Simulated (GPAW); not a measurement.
# Bands of CaZn₂As₂ along high-symmetry lines

CaZn₂As₂ in the trigonal space group P3̄m1, a = 4.162 Å and c = 7.010 Å. These bands were computed with LDA in GPAW (a plane-wave cutoff of 600 eV). Dots are the computed points. Zero is the top of the valence band.

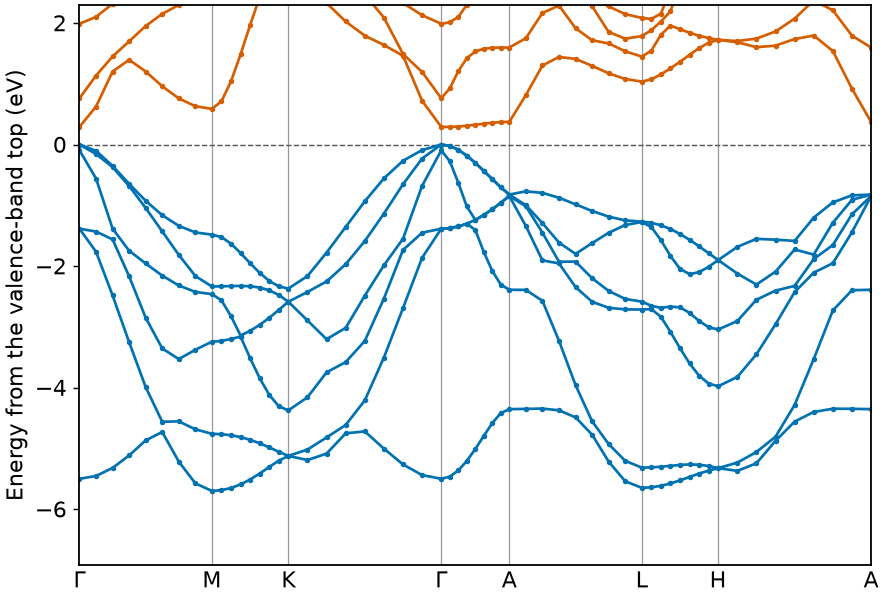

Both band edges lie at Γ on this path. The gap is 0.29 eV and direct on this path, to within 0.01 eV. The top valence bands (6 of them) reach down to −5.7 eV. Gaps from LDA tend to fall short of measured ones, often by a third or more. Spin–orbit coupling isn't included.

Wall times in the study that this comes from, which may hold more runs than are used here (GPAW, LDA, CaZn2As2, 5 atoms, cutoff 600 eV), all on 4 MPI ranks of Arm Neoverse V2, shared host:

| run | k-mesh | wall time |
| --- | --- | --- |
| SCF | 6×6×4 | 22 s |
| bands | – | 62 s |

Each time is that of one step. Some steps read the files of earlier runs, which need not all be listed here.
